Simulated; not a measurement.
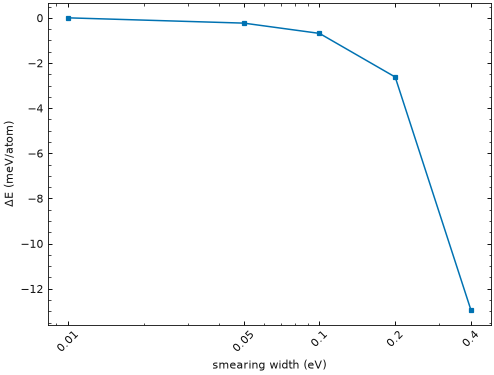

One cell, run at 5 values of the smearing width.
Bi₂Te₃ (R3m, 5 atoms in the cell); DFT r2SCAN, scalar-relativistic, plane waves, PAW; cutoff 500 eV, 6×6×6 k-mesh, Gaussian smearing.
ΔE is the free energy less its value at the smallest setting, 0.01 eV.
The atoms sit off their equilibrium sites.

Q: From which setting is the free energy converged to 1 meV/atom?

A: The free energy is within 1 meV/atom of the smallest setting's value from 0.1 eV down. It is off by −13 meV/atom at 0.4 eV and −2.6 meV/atom at 0.2 eV. The free energy falls with the width because it holds the −TS term of the fractional occupations.

Time and hardware: 5 timed runs behind this (r2SCAN single point) took 80 to 85 s of wall time each (median 82 s), on one thread of Intel Xeon at 2.5 GHz (Skylake/Cascade Lake). Shared hosts; development build.
